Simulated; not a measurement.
# TiBr₂: crystal structure

TiBr₂, trigonal, space group P3̄m1 (No. 164), a = 3.741 Å and c = 7.434 Å. The picture shows the structure after relaxing cell and atoms with PBE.

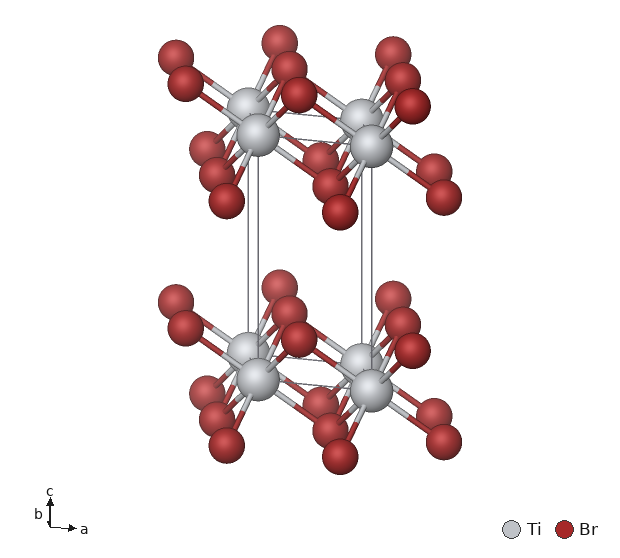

Thin lines mark the conventional cell. Atoms beyond the cell are drawn where they complete the neighbours of those inside.

**By how many Br atoms is Ti surrounded, and in which shape?** Six Br, at the corners of an octahedron, 2.68 Å away.

**And seen from Br: to which atoms is it bound?** To three Ti.

**Which formula do these two numbers give?** Each Ti has 6 bonds to Br and each Br has 3 to Ti, so there are 6/3 = 2 Br for each Ti: TiBr₂.

The run says nothing on whether this crystal structure is the stable one.

Measured cost: 3 min on 1 thread of Arm Neoverse V2, shared host (cell relaxation, PBE, spin-polarised, TiBr2, 3 atoms, k-mesh 11×11×6, cutoff 420 eV).
